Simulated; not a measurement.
# The crystal structure of FeO

Wuestite (FeO) (space group Fm3̄m, No. 225), a = 4.246 Å. The picture shows the structure after relaxing cell and atoms with PBEsol.

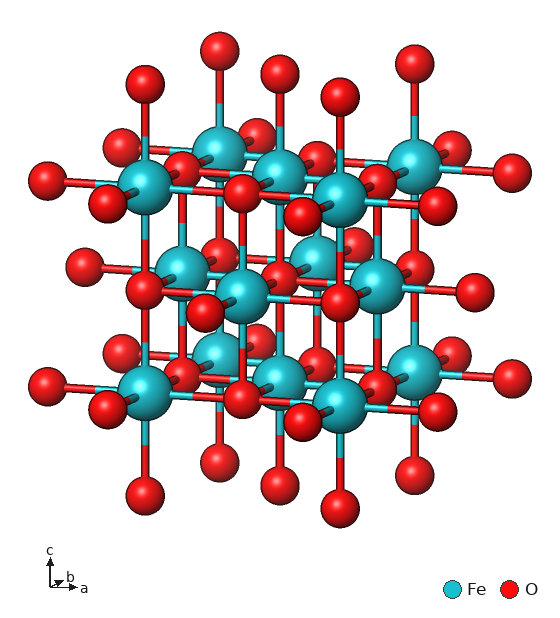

Atoms beyond the cell are drawn where they complete the neighbours of those inside.

## Exercises

1. By how many O atoms is Fe surrounded, and in which shape?
2. And seen from O: to which atoms is it bound?
3. Which formula do these two numbers give?

## Answers

1. Six O, at the corners of a regular octahedron, 2.12 Å away.
2. To six Fe.
3. Each Fe has 6 bonds to O and each O has 6 to Fe, so there is 6/6 = 1 O for each Fe: FeO.

The relaxed cell's volume is 5.4 % smaller than the measured one.

The run (cell relaxation, PBEsol, spin-polarised, FeO, 2 atoms, k-mesh 11×11×11, cutoff 420 eV) took 4.7 s on 4 threads of Arm Neoverse V2, shared host.
